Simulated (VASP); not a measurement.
# Density of states of SnSe

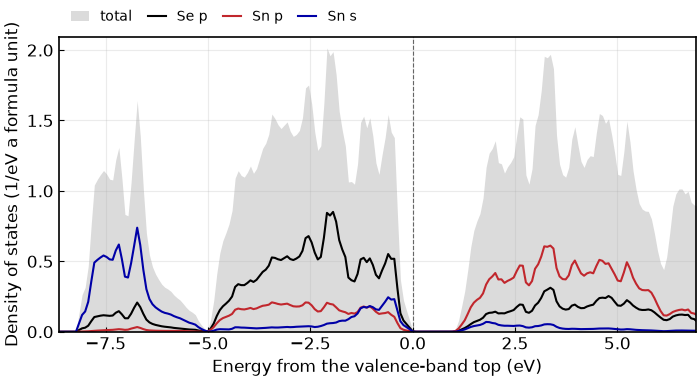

SnSe in the orthorhombic space group Pnma, a = 11.536 Å, b = 4.122 Å and c = 4.586 Å. Computed with r²SCAN+rVV10 in VASP (4 × 10 × 9 k-points). The cell was relaxed with r²SCAN+rVV10. Zero is the top of the valence band.

A gap of 0.92 eV parts the filled from the empty states on this mesh. A run along a band path gives 0.87 eV. The filled states reach without a break from zero down to about −8.1 eV and hold 8 electrons a formula unit. The run's other 12 electrons a formula unit lie deeper. Gaps from r²SCAN tend to be too small. What lies between the atoms' spheres is in the total alone. Spin–orbit coupling is left out; with Sn in the crystal it would split and shift some of these bands, gaps included. SnSe is reported in other crystal structures too.

The run (VASP, SCF and DOS, r2SCAN+rVV10, SnSe, 8 atoms, k-mesh 4×10×9, cutoff 400 eV) took 8.3 min on 4 MPI ranks of Intel Xeon 6975P-C (Granite Rapids), shared host.
